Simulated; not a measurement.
Input

```
crystal:
  lattice:
    - [0.0, 2.77575, 2.77575]
    - [2.77575, 0.0, 2.77575]
    - [2.77575, 2.77575, 0.0]
  atoms:
    - { symbol: Yb, position: [0.5, 0.5, 0.5], spin: -1.07 }
    - { symbol: P, position: [0.0, 0.0, 0.0] }
hamiltonian:
  xc: pbe
  pseudopotentials: { kind: paw }
magnetization:
  spin_polarized: true
kpoints:
  mp_grid: { grid: [8, 8, 8] }
scf:
  occupations: { method: fermi_dirac, width: 0.05 }
output:
  forces: true
  stress: true
  eigenvalues: true
  write_density: true
  write_potential: true
  elf: true
  volumetric_format: npy
```

Run with:

```sh
dft run input.yaml --threads 2 --pin off --max-ram 5632MiB --backend cpu --events-out ev --progress --plain --runs-dir out
```

Below, planes, directions and counts refer to the conventional cell (a = 5.55 Å, b = 5.55 Å, c = 5.55 Å, α = 90.00°, β = 90.00°, γ = 90.00°).

Space group Fm-3m; computed pressure about 2 GPa in this cell; no Hubbard U on the f states and no spin–orbit coupling; the program warned that a starting moment wasn't kept; spin-polarised, but the moments vanished.

Theory: Kohn-Sham DFT of a periodic cell, PBE, built-in PAW.

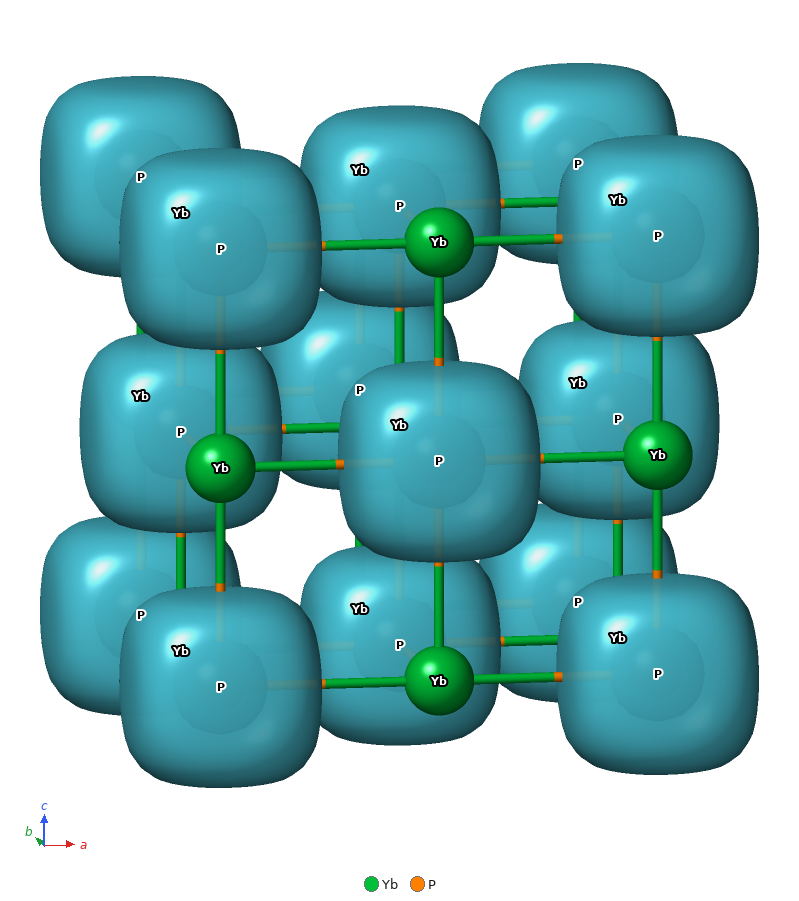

YbP. Isosurface of the ELF at 0.6 (cyan), seen slightly off an axis. Core shells and regions of very low density are left out. Sticks mark near contacts.

In a PAW calculation such maps are meaningful between the atoms, not at the nuclei.

What do the ELF domains correspond to?

Answer. The surface consists of four regions wrapped around P (the valence shell of each), counted in one cell of 8 atoms. Any copies at cell faces, edges or corners count once.

Values along the shortest contacts:
Yb–P (2.78 Å): the ELF peaks at about 0.85 in the valence shell of P, 0.9 Å from its nucleus, and is about 0.30 at the midpoint.

Run time: a run of the PBE single point behind this (2 atoms in its input) needed 4.6 s of wall time on 2 threads of Arm Neoverse V1, with a peak memory of 0.37 GiB. The host was shared, and the program was a development build.
